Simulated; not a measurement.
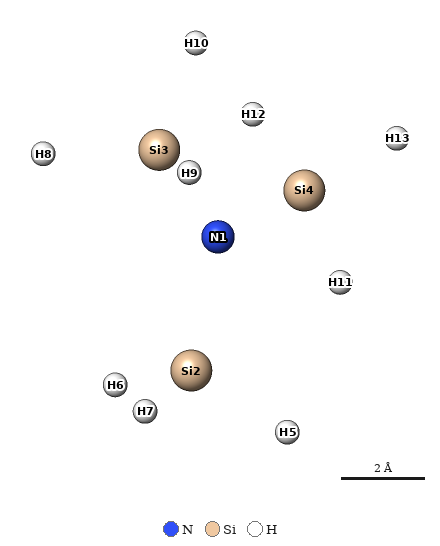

**Figure 1.** The input geometry (ball-and-stick view, seen at an oblique angle; atoms are numbered from 1 in the order of the input).

# Si₃NH₉: single-point calculation

The run: single-point calculation of Si₃NH₉ ((SiH3)3N). Method and program: RKS BHLYP-d4/def2-SVP.

Some settings of this run were made unusual or wrong on purpose. The geometry comes from this level: PBE0-D4/def2-SVP.

### Input file
```yaml
crystal:
  periodic: [false, false, false]
  atoms:
    - {symbol: N, position_ang: [-0.007112, -0.008365, 0.001790]}
    - {symbol: Si, position_ang: [-0.220743, -0.346427, -3.288416]}
    - {symbol: Si, position_ang: [2.353746, -1.618094, 1.681444]}
    - {symbol: Si, position_ang: [-2.134484, 1.961509, 1.607370]}
    - {symbol: H, position_ang: [0.159697, 2.117055, -4.617804]}
    - {symbol: H, position_ang: [1.811764, -2.143338, -4.077018]}
    - {symbol: H, position_ang: [-2.731499, -1.381099, -4.065502]}
    - {symbol: H, position_ang: [2.142407, -4.414760, 1.345554]}
    - {symbol: H, position_ang: [4.940049, -0.828478, 0.864146]}
    - {symbol: H, position_ang: [2.015803, -0.982348, 4.413365]}
    - {symbol: H, position_ang: [-3.900588, 3.030944, -0.320917]}
    - {symbol: H, position_ang: [-3.621824, 0.531404, 3.536300]}
    - {symbol: H, position_ang: [-0.807215, 4.082035, 2.919689]}
basis:
  gaussian: {orbitals: def2-SVP}
hamiltonian: {xc: {name: BHLYP}, dispersion: d4}
scf: {omitted_lower_state_checks: [starts]}
```

Machine: 4 threads of Arm Neoverse V1, 23 GiB of memory available, shared host.

Launched with:
```bash
dft run in.yaml --threads 4 --pin off --events-out ev --progress --plain --max-ram 3916MiB
```

### Log
```
Functional definition: BHLYP
  name "BHLYP"
  cite "Becke, J. Chem. Phys. 98, 1372 (1993) doi:10.1063/1.464304"
  cite "Becke, Phys. Rev. A 38, 3098 (1988) doi:10.1103/PhysRevA.38.3098"
  cite "Lee, Yang & Parr, Phys. Rev. B 37, 785 (1988) doi:10.1103/PhysRevB.37.785"
  parameter a = 0.5
  exchange = (1 - a)*b88_x + a*exact_x
  correlation = lyp_c
these checks for a lower state are left out or cut short: starts
1125 factors; integrals over basis functions are off by at most 3.7e-4 eV
mean field evaluation 1: about -25182.1898 eV, gradient 9.1e1 eV
mean field evaluation 2: about -25009.7226 eV, gradient 7.8e1 eV
mean field evaluation 4: about -25046.6995 eV, gradient 2.0e2 eV
mean field evaluation 8: about -25214.2406 eV, gradient 1.3e0 eV
mean field evaluation 16: about -25214.2630 eV, gradient 2.6e-1 eV
mean field evaluation 32: about -25214.2733 eV, gradient 6.7e-6 eV
mean field -25214.27330994 eV, -926.6074532919 hartree, gradient 6.7e-6 eV, S^2 0.000000; 0 other end points of the search recorded, 0 dependent functions left out
reference -25214.27375235 eV, -926.6074695503 hartree; 29, 29 occupied and 84, 84 virtual orbitals, 1125 factors
Total energy: -25214.61177605 eV, -926.6198916920 hartree
Checks for a lower state left out: starts
```

### What the run reported

- outcome: converged
- total energy: −25214.6118 eV
- mean-field energy: −25214.2738 eV
- dispersion energy: −0.3380 eV
- SCF solution under orbital rotations: stable
- wall time: 3.9 s (CPU time 14 s)
- peak memory: 0.23 GiB

The input was spoiled on purpose: the coordinates are scaled as if typed in the wrong unit. The program still converged, but the numbers can't be taken as results for the intended system.
